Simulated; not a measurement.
**Tetramethyltin (C₄H₁₂Sn): a spread of methods and bases**

Aim: run tetramethyltin (C₄H₁₂Sn) under a spread of inputs, and see what each costs and gives.

Method: the settings change from run to run; program: unnamed code, Gaussian basis.

1 further run of the same task is left out (for a known fault of the program).

## Step 1: The relaxed structure

An earlier PBE0-D4 in a triple-zeta def2 set relaxation fixed the geometry. Sn takes a core potential in def2 sets; no spin-orbit term is included.

SMILES `[CH3][Sn]([CH3])([CH3])[CH3]`, 17 atoms, charge 0, spin multiplicity 1.

Atoms are counted from 1 here; the program's logs count them from 0.

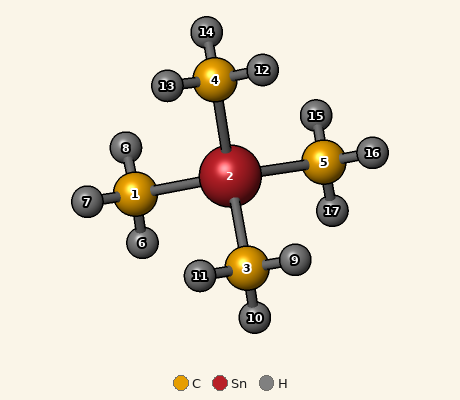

The geometry (carbon amber, tin red, hydrogen grey); atoms are numbered from 1 in the order of the file.

## Step 2: B2GP-PLYP/def2-TZVPD

Set apart from the defaults: unrestricted orbitals, atoms shaken by 0.03 Å, a grid of angular degree 23.

File in.yaml:

```yaml
crystal:
  periodic: [false, false, false]
  atoms:
    - {symbol: C, position_ang: [-0.442132, 0.896826, -1.898433]}
    - {symbol: Sn, position_ang: [0.015239, -0.058305, 0.037259]}
    - {symbol: C, position_ang: [2.065602, 0.310998, 0.448377]}
    - {symbol: C, position_ang: [-0.466451, -2.074765, -0.000870]}
    - {symbol: C, position_ang: [-1.130867, 1.002870, 1.460071]}
    - {symbol: H, position_ang: [-0.263780, 1.892111, -1.973115]}
    - {symbol: H, position_ang: [0.126708, 0.301221, -2.667788]}
    - {symbol: H, position_ang: [-1.517962, 0.697962, -2.114523]}
    - {symbol: H, position_ang: [2.314231, -0.194969, 1.349899]}
    - {symbol: H, position_ang: [2.306245, 1.385497, 0.469589]}
    - {symbol: H, position_ang: [2.668405, -0.197922, -0.355334]}
    - {symbol: H, position_ang: [-0.208163, -2.569683, 0.966728]}
    - {symbol: H, position_ang: [0.149019, -2.584462, -0.812703]}
    - {symbol: H, position_ang: [-1.501399, -2.234044, -0.247824]}
    - {symbol: H, position_ang: [-2.235340, 0.829937, 1.315382]}
    - {symbol: H, position_ang: [-0.926115, 0.571040, 2.461803]}
    - {symbol: H, position_ang: [-0.928169, 2.053194, 1.506765]}
basis:
  gaussian: {orbitals: def2-TZVPD, final_grid: {core_spheres: 8, valence_spheres: 7, degree: 23}}
magnetization: {spin_polarized: true, initial_magnetization: 0}
hamiltonian: {xc: {name: B2GP-PLYP}}
```

Command:

```sh
> dft run in.yaml --threads 2 --pin off --events-out ev --progress --plain --max-ram 32768MiB --backend cuda --devices 0, --max-vram 18GiB
```

Output:

```text
Functional definition: B2GP-PLYP
  name "B2GP-PLYP"
  cite "Karton, Tarnopolsky, Lamère, Schatz & Martin, J. Phys. Chem. A 112, 12868 (2008) doi:10.1021/jp801805p"
  cite "Becke, Phys. Rev. A 38, 3098 (1988) doi:10.1103/PhysRevA.38.3098"
  cite "Lee, Yang & Parr, Phys. Rev. B 37, 785 (1988) doi:10.1103/PhysRevB.37.785"
  parameter a = 0.65
  parameter c = 0.36
  exchange = (1 - a)*b88_x + a*exact_x
  correlation = (1 - c)*lyp_c + c*(mp2_os + mp2_ss)
2341 factors; integrals over basis functions are off by at most 1.1e-3 eV
mean field evaluation 1: about -10143.2625 eV, gradient 4.5e1 eV
mean field evaluation 2: about -10143.2835 eV, gradient 4.5e1 eV
mean field evaluation 4: about -10152.5387 eV, gradient 1.9e0 eV
mean field evaluation 8: about -10152.5594 eV, gradient 1.8e-1 eV
mean field evaluation 16: about -10152.5596 eV, gradient 3.4e-5 eV
mean field -10152.55955987 eV, -373.0996821730 hartree, gradient 2.4e-6 eV, S^2 0.000000; 0 other end points of the search recorded, 0 dependent functions left out
8 core orbitals not correlated: weight in the atoms' cores, before any rotation towards them, 1.000 or more for the frozen orbitals, at most 0.000 for the correlated occupied ones
reference -10152.55971511 eV, -373.0996878783 hartree; 21, 21 occupied and 283, 283 virtual orbitals, 2341 factors
second order -32.51136715 eV of doubles, -0.00000000 eV of singles
Total energy: -10164.26380729 eV, -373.5298053324 hartree
```

Run time: 10 s. Hardware: 1 × H100 (card shared with other runs) with 2 threads of AMD EPYC 7R13, shared host; peak host memory 1.7 GiB.

⟨S²⟩ 0.000.

## Step 3: wB97M-V/ANO-RCC-VTZP

File in.yaml:

```yaml
crystal:
  periodic: [false, false, false]
  atoms:
    - {symbol: C, position_ang: [-0.453061, 0.846715, -1.918616]}
    - {symbol: Sn, position_ang: [-0.001111, -0.000038, 0.002351]}
    - {symbol: C, position_ang: [2.083055, 0.281501, 0.436338]}
    - {symbol: C, position_ang: [-0.450954, -2.099710, -0.017171]}
    - {symbol: C, position_ang: [-1.183524, 0.971370, 1.508880]}
    - {symbol: H, position_ang: [-0.235739, 1.915972, -1.923012]}
    - {symbol: H, position_ang: [0.145243, 0.367579, -2.695160]}
    - {symbol: H, position_ang: [-1.508478, 0.705909, -2.157002]}
    - {symbol: H, position_ang: [2.328420, -0.141647, 1.411686]}
    - {symbol: H, position_ang: [2.328544, 1.344596, 0.447345]}
    - {symbol: H, position_ang: [2.698117, -0.209095, -0.319686]}
    - {symbol: H, position_ang: [-0.220854, -2.546491, 0.951332]}
    - {symbol: H, position_ang: [0.138229, -2.607318, -0.782517]}
    - {symbol: H, position_ang: [-1.508996, -2.259456, -0.230690]}
    - {symbol: H, position_ang: [-2.246521, 0.837811, 1.302102]}
    - {symbol: H, position_ang: [-0.965604, 0.551477, 2.492119]}
    - {symbol: H, position_ang: [-0.965866, 2.040323, 1.531802]}
basis:
  gaussian: {orbitals: ANO-RCC-VTZP}
hamiltonian: {xc: {name: wB97M-V}}
output: {forces: true}
```

The command is unchanged.

Output:

```text
Functional definition: wB97M-V
  name "wB97M-V"
  cite "Mardirossian & Head-Gordon, J. Chem. Phys. 144, 214110 (2016) doi:10.1063/1.4952647"
  cite "Becke, J. Chem. Phys. 107, 8554 (1997) doi:10.1063/1.475007"
  cite "Vydrov & Van Voorhis, J. Chem. Phys. 133, 244103 (2010) doi:10.1063/1.3521275"
  # Of w^i u^j: cxij and so on, Table III.
  parameter omega = 0.3/bohr
  parameter cx = 0.15
  parameter cx01 = 1.007
  parameter cx10 = 0.259
  parameter css00 = 0.443
  parameter css04 = -1.437
  parameter css10 = -4.535
  parameter css20 = -3.390
  parameter css43 = 4.278
  parameter cos00 = 1.000
  parameter cos10 = 1.358
  parameter cos20 = 2.924
  parameter cos21 = -8.812
  parameter cos60 = -1.390
  parameter cos61 = 9.142
  parameter b = 6.0
  parameter c = 0.01
  gx(w, u) = 1 - cx + cx01*u + cx10*w
  gss(w, u) = css00 + css04*u^4 + css10*w + css20*w^2 + css43*w^4*u^3
  gos(w, u) = cos00 + cos10*w + (cos20 + cos21*u)*w^2 + (cos60 + cos61*u)*w^6
  exchange = spin_sum(e_x_unif_sr(omega)*gx(b97_w, b97_u_x)) + cx*exact_x_sr(omega) + exact_x_lr(omega)
  correlation = spin_sum(e_c_pw_mod_same_spin*gss(b97_w, b97_u_same))
      + integral(e_c_pw_mod_opposite_spin*gos(b97_w_opposite, b97_u_opposite)) + vv10(b, c)
2300 factors; their error is unknown
640 factors; integrals over basis functions are off by at most 6.0e-6 eV
mean field evaluation 1: about -172393.4153 eV, gradient 7.0e1 eV
mean field evaluation 2: about -172398.1077 eV, gradient 5.2e1 eV
mean field evaluation 4: about -172404.0581 eV, gradient 1.5e0 eV
mean field evaluation 8: about -172404.0716 eV, gradient 7.2e-2 eV
mean field evaluation 16: about -172404.1316 eV, gradient 1.9e-5 eV
mean field -172404.13162013 eV, -6335.7349773224 hartree, gradient 1.9e-5 eV, S^2 0.000000; 0 other end points of the search recorded, 0 dependent functions left out
the calculation of the forces begins
reference -172404.13173541 eV, -6335.7349815587 hartree; 43, 43 occupied and 313, 313 virtual orbitals, 2300 factors
Total energy: -172404.13173541 eV, -6335.7349815587 hartree
Relativity: scalar
Atom 0 at    -0.453061     0.846715    -1.918616 Å, force    -0.009413     0.017539    -0.039831 eV/Å
Atom 1 at    -0.001111    -0.000038     0.002351 Å, force    -0.000016     0.000007     0.000020 eV/Å
Atom 2 at     2.083055     0.281501     0.436338 Å, force     0.043224     0.005851     0.009007 eV/Å
Atom 3 at    -0.450954    -2.099710    -0.017171 Å, force    -0.009343    -0.043534    -0.000407 eV/Å
Atom 4 at    -1.183524     0.971370     1.508880 Å, force    -0.024509     0.020139     0.031240 eV/Å
Atom 5 at    -0.235739     1.915972    -1.923012 Å, force    -0.021816    -0.089692    -0.011163 eV/Å
Atom 6 at     0.145243     0.367579    -2.695160 Å, force    -0.055828     0.047439     0.057271 eV/Å
Atom 7 at    -1.508478     0.705909    -2.157002 Å, force     0.090795     0.017660     0.009703 eV/Å
Atom 8 at     2.328420    -0.141647     1.411686 Å, force    -0.009225     0.039154    -0.083856 eV/Å
Atom 9 at     2.328544     1.344596     0.447345 Å, force    -0.009297    -0.092499     0.001656 eV/Å
Atom 10 at     2.698117    -0.209095    -0.319686 Å, force    -0.042021     0.045196     0.069546 eV/Å
Atom 11 at    -0.220854    -2.546491     0.951332 Å, force    -0.023194     0.027042    -0.085877 eV/Å
Atom 12 at     0.138229    -2.607318    -0.782517 Å, force    -0.054779     0.032402     0.067775 eV/Å
Atom 13 at    -1.508996    -2.259456    -0.230690 Å, force     0.091097     0.001545     0.018681 eV/Å
Atom 14 at    -2.246521     0.837811     1.302102 Å, force     0.087086     0.017657     0.027347 eV/Å
Atom 15 at    -0.965604     0.551477     2.492119 Å, force    -0.026379     0.042991    -0.078123 eV/Å
Atom 16 at    -0.965866     2.040323     1.531802 Å, force    -0.026384    -0.088897     0.007012 eV/Å
Dipole moment:     0.000005    -0.000004    -0.000005 e Å
```

Wall time 26 s (1 × H100 (card shared with other runs) with 2 threads of AMD EPYC 7R13, shared host); peak host memory 1.6 GiB.

Largest force 0.093 eV/Å, dipole 0.00 D.

## Step 4: wPBEh/def2-SVPD

Set apart from the defaults: multiplicity 3, restricted open-shell orbitals, atoms shaken by 0.15 Å, relativity set to scalar.

File in.yaml:

```yaml
crystal:
  periodic: [false, false, false]
  atoms:
    - {symbol: C, position_ang: [-0.523913, 0.964866, -2.038807]}
    - {symbol: Sn, position_ang: [-0.033828, 0.065937, -0.039782]}
    - {symbol: C, position_ang: [2.056046, 0.724439, 0.317717]}
    - {symbol: C, position_ang: [-0.343912, -2.179708, 0.101156]}
    - {symbol: C, position_ang: [-1.455337, 1.249130, 1.713961]}
    - {symbol: H, position_ang: [-0.299768, 1.882358, -1.894067]}
    - {symbol: H, position_ang: [0.312630, 0.481423, -2.699268]}
    - {symbol: H, position_ang: [-1.265914, 0.836486, -2.313464]}
    - {symbol: H, position_ang: [2.367473, 0.135330, 1.044725]}
    - {symbol: H, position_ang: [2.347497, 1.465716, 0.414639]}
    - {symbol: H, position_ang: [2.929679, -0.246318, -0.315840]}
    - {symbol: H, position_ang: [-0.231150, -2.398519, 1.166852]}
    - {symbol: H, position_ang: [0.272652, -2.793407, -0.752793]}
    - {symbol: H, position_ang: [-1.426029, -2.269401, -0.194160]}
    - {symbol: H, position_ang: [-2.292241, 0.654572, 1.221220]}
    - {symbol: H, position_ang: [-0.959341, 0.553706, 2.674899]}
    - {symbol: H, position_ang: [-0.868706, 2.078584, 1.822295]}
basis:
  gaussian: {orbitals: def2-SVPD}
magnetization: {spin_polarized: false, initial_magnetization: 2}
hamiltonian: {xc: {name: wPBEh}, pseudopotentials: {relativity: scalar}}
output: {forces: true}
```

Command:

```sh
> dft run in.yaml --threads 2 --pin off --events-out ev --progress --plain --max-ram 32768MiB --backend cpu
```

Output:

```text
Functional definition: wPBEh
  name "wPBEh"
  cite "Heyd, Scuseria & Ernzerhof, J. Chem. Phys. 118, 8207 (2003) doi:10.1063/1.1564060"
  cite "Krukau, Vydrov, Izmaylov & Scuseria, J. Chem. Phys. 125, 224106 (2006) doi:10.1063/1.2404663"
  cite "Heyd & Scuseria, J. Chem. Phys. 120, 7274 (2004) doi:10.1063/1.1668634"
  cite "Ernzerhof & Perdew, J. Chem. Phys. 109, 3313 (1998) doi:10.1063/1.476928"
  cite "Perdew, Burke & Ernzerhof, Phys. Rev. Lett. 77, 3865 (1996) doi:10.1103/PhysRevLett.77.3865"
  parent pbe
  parameter a = 0.25
  parameter omega = 0.11/bohr
  exchange = wpbe_x - a*pbe_x_sr(omega) + a*exact_x_sr(omega)
  correlation = pbe_c
1859 factors; their error is unknown
279 factors; integrals over basis functions are off by at most 2.2e-7 eV
mean field evaluation 1: about -10132.7746 eV, gradient 9.0e1 eV
mean field evaluation 2: about -10106.7256 eV, gradient 1.1e2 eV
mean field evaluation 4: about -10149.7278 eV, gradient 3.0e1 eV
mean field evaluation 8: about -10154.5811 eV, gradient 7.2e-1 eV
mean field evaluation 16: about -10154.6382 eV, gradient 7.1e-3 eV
mean field evaluation 32: about -10132.8759 eV, gradient 8.6e1 eV
mean field evaluation 64: about -10151.8581 eV, gradient 8.6e0 eV
mean field -10154.63819994 eV, -373.1760707869 hartree, gradient 7.8e-5 eV, S^2 2.000000; 2 other end points of the search recorded, 0 dependent functions left out
the calculation of the forces begins
reference -10154.63827348 eV, -373.1760734894 hartree; 30, 28 occupied and 178, 180 virtual orbitals, 1859 factors
Total energy: -10154.63827348 eV, -373.1760734894 hartree
Relativity: scalar
Atom 0 at    -0.523913     0.964866    -2.038807 Å, force    23.325474    -3.658825     6.981204 eV/Å
Atom 1 at    -0.033828     0.065937    -0.039782 Å, force     1.516546    -1.039958    -1.981094 eV/Å
Atom 2 at     2.056046     0.724439     0.317717 Å, force    -8.083949   -24.762739    -7.559036 eV/Å
Atom 3 at    -0.343912    -2.179708     0.101156 Å, force     0.331154    -0.343067    -2.874284 eV/Å
Atom 4 at    -1.455337     1.249130     1.713961 Å, force    -1.949318    -4.937832     5.452678 eV/Å
Atom 5 at    -0.299768     1.882358    -1.894067 Å, force     1.697497     6.957648     0.885867 eV/Å
Atom 6 at     0.312630     0.481423    -2.699268 Å, force    -1.534755     0.842719     0.909236 eV/Å
Atom 7 at    -1.265914     0.836486    -2.313464 Å, force   -23.224044    -4.268688    -8.623029 eV/Å
Atom 8 at     2.367473     0.135330     1.044725 Å, force     0.792979    -2.511330     5.059958 eV/Å
Atom 9 at     2.347497     1.465716     0.414639 Å, force     9.117495    23.416488     2.069197 eV/Å
Atom 10 at     2.929679    -0.246318    -0.315840 Å, force    -2.182257     3.289689     0.424606 eV/Å
Atom 11 at    -0.231150    -2.398519     1.166852 Å, force     0.369453    -0.574348    -0.154569 eV/Å
Atom 12 at     0.272652    -2.793407    -0.752793 Å, force    -1.128237     1.150472     2.454337 eV/Å
Atom 13 at    -1.426029    -2.269401    -0.194160 Å, force     0.710731    -0.037198     0.330991 eV/Å
Atom 14 at    -2.292241     0.654572     1.221220 Å, force     1.189260     1.823260     0.345039 eV/Å
Atom 15 at    -0.959341     0.553706     2.674899 Å, force    -1.724606     1.576075    -2.728719 eV/Å
Atom 16 at    -0.868706     2.078584     1.822295 Å, force     0.776576     3.077635    -0.992382 eV/Å
Dipole moment:    -0.167547     0.104212     0.189981 e Å
```

It took 42 s on 2 threads of AMD EPYC 7R13, shared host; peak memory 1.2 GiB.

Largest force 27.123 eV/Å, dipole 1.32 D.

## Step 5: wPBEh/ANO-RCC-VTZP

This run has atoms shaken by 0.15 Å.

File in.yaml:

```yaml
crystal:
  periodic: [false, false, false]
  atoms:
    - {symbol: C, position_ang: [-0.114806, 0.855532, -1.849637]}
    - {symbol: Sn, position_ang: [0.357738, -0.074919, 0.125670]}
    - {symbol: C, position_ang: [2.288348, 0.442412, 0.337889]}
    - {symbol: C, position_ang: [-0.394895, -2.264145, -0.120822]}
    - {symbol: C, position_ang: [-1.006900, 0.924818, 1.574498]}
    - {symbol: H, position_ang: [-0.179956, 1.792123, -1.865122]}
    - {symbol: H, position_ang: [0.243018, 0.482991, -2.557624]}
    - {symbol: H, position_ang: [-1.617928, 0.867338, -2.081766]}
    - {symbol: H, position_ang: [2.330329, 0.088372, 1.410651]}
    - {symbol: H, position_ang: [2.378755, 1.376528, 0.343920]}
    - {symbol: H, position_ang: [2.830203, -0.243288, -0.089772]}
    - {symbol: H, position_ang: [-0.358929, -2.854575, 0.972511]}
    - {symbol: H, position_ang: [0.276403, -2.659222, -0.844339]}
    - {symbol: H, position_ang: [-1.667196, -2.277080, -0.056715]}
    - {symbol: H, position_ang: [-2.151356, 0.850139, 1.191271]}
    - {symbol: H, position_ang: [-1.010281, 0.351278, 2.236184]}
    - {symbol: H, position_ang: [-1.131882, 1.960437, 1.629649]}
basis:
  gaussian: {orbitals: ANO-RCC-VTZP}
hamiltonian: {xc: {name: wPBEh}}
output: {forces: true}
```

Command:

```sh
> dft run in.yaml --threads 2 --pin off --events-out ev --progress --plain --max-ram 32768MiB --backend cuda --devices 0, --max-vram 18GiB
```

Output:

```text
Functional definition: wPBEh
  name "wPBEh"
  cite "Heyd, Scuseria & Ernzerhof, J. Chem. Phys. 118, 8207 (2003) doi:10.1063/1.1564060"
  cite "Krukau, Vydrov, Izmaylov & Scuseria, J. Chem. Phys. 125, 224106 (2006) doi:10.1063/1.2404663"
  cite "Heyd & Scuseria, J. Chem. Phys. 120, 7274 (2004) doi:10.1063/1.1668634"
  cite "Ernzerhof & Perdew, J. Chem. Phys. 109, 3313 (1998) doi:10.1063/1.476928"
  cite "Perdew, Burke & Ernzerhof, Phys. Rev. Lett. 77, 3865 (1996) doi:10.1103/PhysRevLett.77.3865"
  parent pbe
  parameter a = 0.25
  parameter omega = 0.11/bohr
  exchange = wpbe_x - a*pbe_x_sr(omega) + a*exact_x_sr(omega)
  correlation = pbe_c
2404 factors; their error is unknown
191 factors; integrals over basis functions are off by at most 9.7e-7 eV
mean field evaluation 1: about -172367.9169 eV, gradient 1.1e2 eV
mean field evaluation 2: about -172345.6864 eV, gradient 1.3e2 eV
mean field evaluation 4: about -172394.5666 eV, gradient 9.8e0 eV
mean field evaluation 8: about -172394.7760 eV, gradient 5.0e-1 eV
mean field evaluation 16: about -172394.9128 eV, gradient 6.4e-3 eV
mean field -172394.91279323 eV, -6335.3961916824 hartree, gradient 4.9e-5 eV, S^2 0.000000; 0 other end points of the search recorded, 0 dependent functions left out
the calculation of the forces begins
reference -172394.91288442 eV, -6335.3961950335 hartree; 43, 43 occupied and 313, 313 virtual orbitals, 2404 factors
Total energy: -172394.91288442 eV, -6335.3961950335 hartree
Relativity: scalar
Atom 0 at    -0.114806     0.855532    -1.849637 Å, force    -9.998552    -1.823469    10.918944 eV/Å
Atom 1 at     0.357738    -0.074919     0.125670 Å, force    -4.736283    -0.142734    -1.906888 eV/Å
Atom 2 at     2.288348     0.442412     0.337889 Å, force    -2.635385    -5.439134     5.364161 eV/Å
Atom 3 at    -0.394895    -2.264145    -0.120822 Å, force    -3.255566     0.659408     5.498451 eV/Å
Atom 4 at    -1.006900     0.924818     1.574498 Å, force    -3.116318     6.090985   -12.538118 eV/Å
Atom 5 at    -0.179956     1.792123    -1.865122 Å, force     0.561289     7.946871     0.167858 eV/Å
Atom 6 at     0.243018     0.482991    -2.557624 Å, force     5.449641    -5.825962   -11.059129 eV/Å
Atom 7 at    -1.617928     0.867338    -2.081766 Å, force     4.093536    -0.789873     0.630555 eV/Å
Atom 8 at     2.330329     0.088372     1.410651 Å, force     0.580217     0.713734    -0.536738 eV/Å
Atom 9 at     2.378755     1.376528     0.343920 Å, force     1.404808     7.541881    -0.641648 eV/Å
Atom 10 at     2.830203    -0.243288    -0.089772 Å, force     3.604759    -2.751941    -3.060074 eV/Å
Atom 11 at    -0.358929    -2.854575     0.972511 Å, force     0.874872     1.410640    -2.835462 eV/Å
Atom 12 at     0.276403    -2.659222    -0.844339 Å, force    -0.423091    -0.927895    -0.847492 eV/Å
Atom 13 at    -1.667196    -2.277080    -0.056715 Å, force     3.776257     0.226375    -1.586511 eV/Å
Atom 14 at    -2.151356     0.850139     1.191271 Å, force     2.359859    -0.734013     0.090314 eV/Å
Atom 15 at    -1.010281     0.351278     2.236184 Å, force     0.185782    -7.829548    11.358729 eV/Å
Atom 16 at    -1.131882     1.960437     1.629649 Å, force     1.274175     1.674676     0.983047 eV/Å
Dipole moment:     0.274278    -0.066646     0.223787 e Å
```

Run time: 20 s. Hardware: 1 × H100 (card shared with other runs) with 2 threads of AMD EPYC 7R13, shared host; peak host memory 1.5 GiB.

Largest force 14.917 eV/Å, dipole 1.73 D.

(Continued in part 2 of 2.)
